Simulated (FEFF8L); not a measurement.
# NiI₂: extended fine structure at the Ni K edge

NiI₂ (space group R3̄m, No. 166), with a = 3.892 Å and c = 19.634 Å. The EXAFS of the Ni atoms was computed with FEFF from the structure: scattering paths within 5.7 Å, amplitude factor 1. Left: the oscillations, weighted by k². Right: the size of their Fourier transform over k from 3 to 14.5 1/Å. Ticks at the foot mark the neighbours' distances.

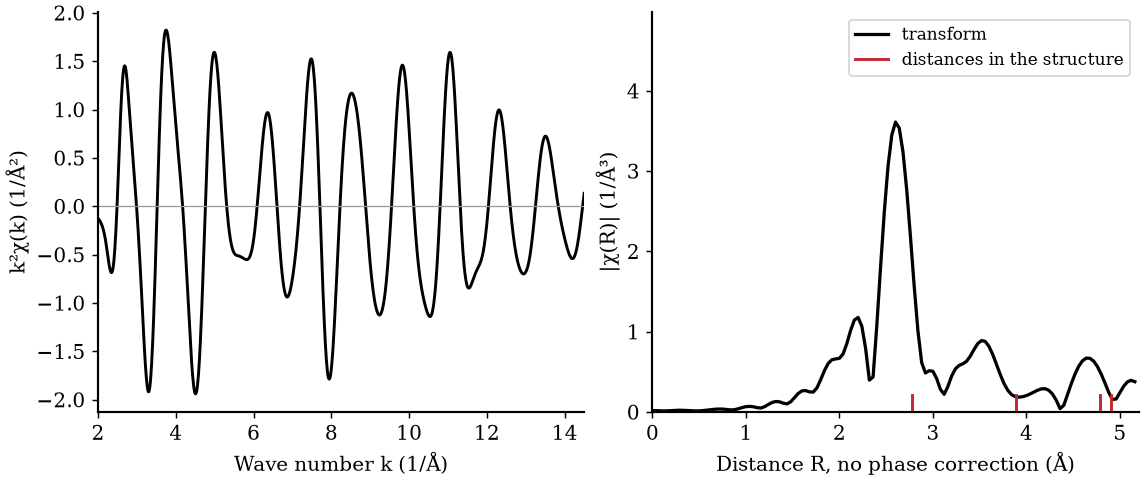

The nearest neighbours are six I at 2.78 Å, six Ni at 3.89 Å, six I at 4.78 Å and two I at 4.91 Å. The transform's peaks needn't stand at these distances: no phase correction is made, shells interfere, scattering over several neighbours adds peaks of its own, and a heavy neighbour alone can give two peaks. The highest peak lies at 2.61 Å. The damping is that of 77 K in a Debye model with an assumed Debye temperature of 190 K. As all pairs share one Debye temperature, stiff bonds come out too soft and soft ones too stiff.

The run (FEFF8L, EXAFS paths, NiI2, core hole full) took 7.4 s on 1 thread of Arm Neoverse V2, shared host.
